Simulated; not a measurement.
System: SmS.

Input file:

```
crystal:
  lattice:
    - [0.0, 2.8799831596, 2.8799831596]
    - [2.8799831596, 0.0, 2.8799831596]
    - [2.8799831596, 2.8799831596, 0.0]
  atoms:
    - { symbol: Sm, position: [0.5, 0.5, 0.5], spin: 5.0 }
    - { symbol: S, position: [0.0, 0.0, 0.0] }
hamiltonian:
  xc: rpbe
  pseudopotentials: { kind: paw }
  dispersion: d3bj
magnetization:
  spin_polarized: true
kpoints:
  mp_grid: { grid: [8, 8, 8] }
scf:
  occupations: { method: fermi_dirac, width: 0.05 }
output:
  forces: true
  stress: true
  eigenvalues: true
  write_density: true
  write_potential: true
  elf: true
  volumetric_format: npy
```

Command:

```sh
dft run input.yaml --threads 2 --pin off --max-ram 5120MiB --backend cpu --events-out ev --progress --plain --runs-dir out
```

Below, planes, directions and counts refer to the conventional cell (a = 5.76 Å, b = 5.76 Å, c = 5.76 Å, α = 90.00°, β = 90.00°, γ = 90.00°).

Space group Fm-3m; computed pressure about −16 GPa in this cell; the SCF solution may not be the lowest one; no Hubbard U on the f states and no spin–orbit coupling; the program warned that an open shell was started evenly filled; spin-polarised.

Theory: Kohn-Sham DFT of a periodic cell, RPBE with D3(BJ), built-in PAW.

> Predict the valence pseudo-density, electron localisation function and spin density between the atoms.

Sm–S (2.88 Å): ρ at the midpoint is about 0.24 e/Å³; the ELF peaks at about 0.85 in the valence shell of S, 0.8 Å from its nucleus, and drops to about 0.15 between the two atoms; no localised pair shows between them.
The spin density sits on Sm: +5.6 μB (×4) in one cell of 8 atoms, with smaller moments on S (up to −0.07 μB): parallel moments, as they must be, since the calculation's own cell holds one magnetic site. The cell of the calculation (2 atoms) carries 5.9 μB of net spin moment.

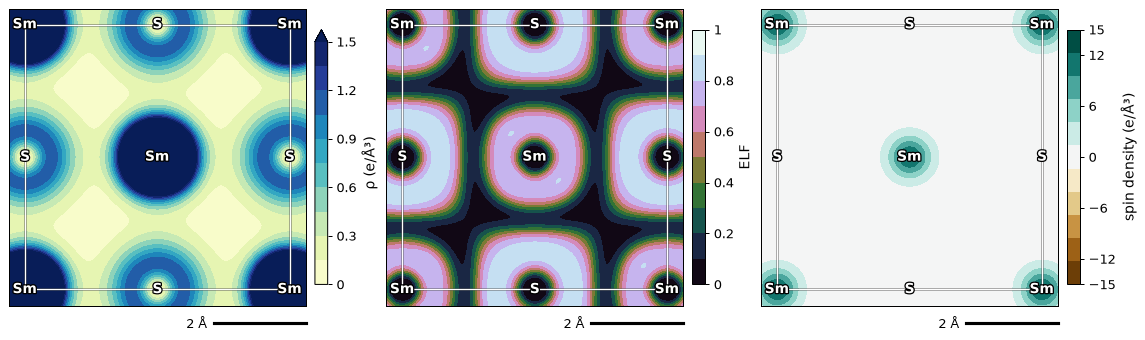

Computed valence pseudo-density, electron localisation function and spin density on the (100) plane of the conventional cell, in this order. 

In a PAW calculation such maps are meaningful between the atoms, not at the nuclei.

The RPBE+D3(BJ) single point behind this (2 atoms in its input) took 7.9 s (wall time) on 2 threads of AMD EPYC 7B13 (Zen 3), with a peak memory of 0.41 GiB. The host was shared, and the program was a development build.
